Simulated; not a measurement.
# Electronic density of states of 1T-MgBr₂ monolayer

1T-MgBr₂ monolayer, a = 3.810 Å in the plane. A PBEsol calculation by the program (a plane-wave cutoff of 420 eV and 12 × 12 × 1 k-points). The curves are smoothed (Gaussian, σ = 0.1 eV). Zero is the top of the valence band. Much of the empty weight without a curve is what the projection leaves unassigned; the run counts them as Mg 3p, though other empty shells have a part in them.

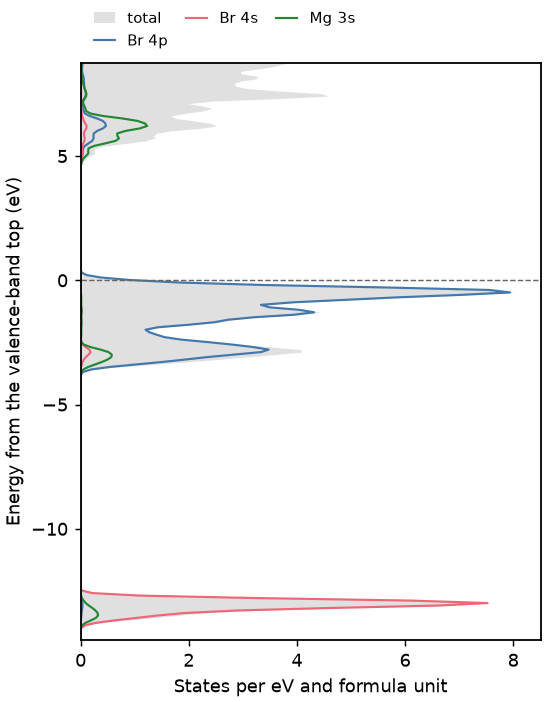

At the top of the valence band, within 1 eV of its edge, the states are Br 4p alone. The gap is 4.8 eV wide. The tallest filled peak in the plot stands near −0.5 eV and is Br 4p alone.

PBEsol as a rule gives too small a gap.

Cost of the run (SCF, states at listed k-points and DOS, PBEsol, MgBr2, 3 atoms, k-mesh 12×12×1, cutoff 420 eV): 4.7 s of wall time on 4 threads of Arm Neoverse V1, shared host.
